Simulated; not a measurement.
# Relaxation around Co on the B site in BP

Co on the B site in BP, a crystal with space group F4̄3m: charge state +1, in a supercell of 54 atoms whose total spin moment was set to 1 μB. The atoms were relaxed with r²SCAN.

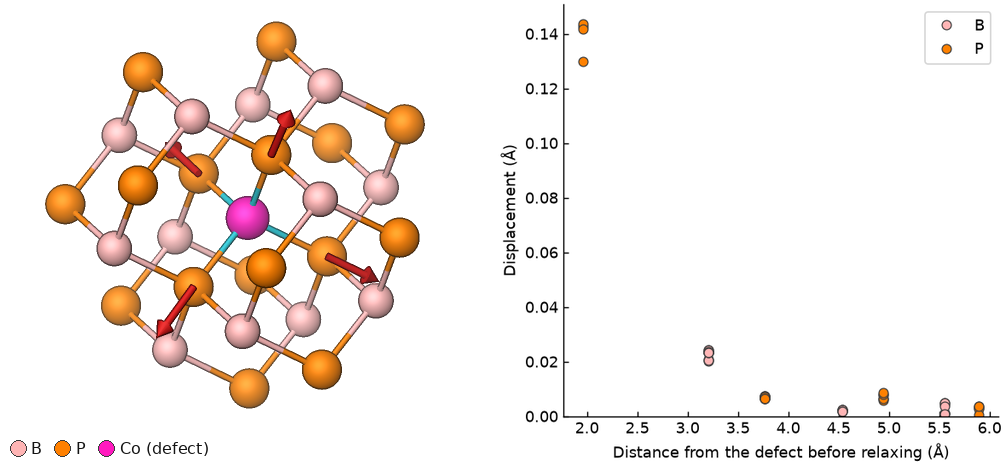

Left: the surroundings of the defect before relaxing, with arrows 10 times as long as the displacements. Right: how far each other atom moves.

The nearest neighbours of the Co atom are four P. Their distance from it grows from 1.96 to 2.10 Å on average. The largest displacement of another atom is 0.14 Å; beyond 4.8 Å, half the shortest distance between a defect and its periodic image, no atom moves by more than 0.01 Å.

Measured cost: 7 min on 4 threads of Arm Neoverse V1, shared host (relaxation of atoms, r2SCAN, spin-polarised, CoB26P27, 54 atoms, charge +1, k-mesh 2×2×2, cutoff 500 eV).
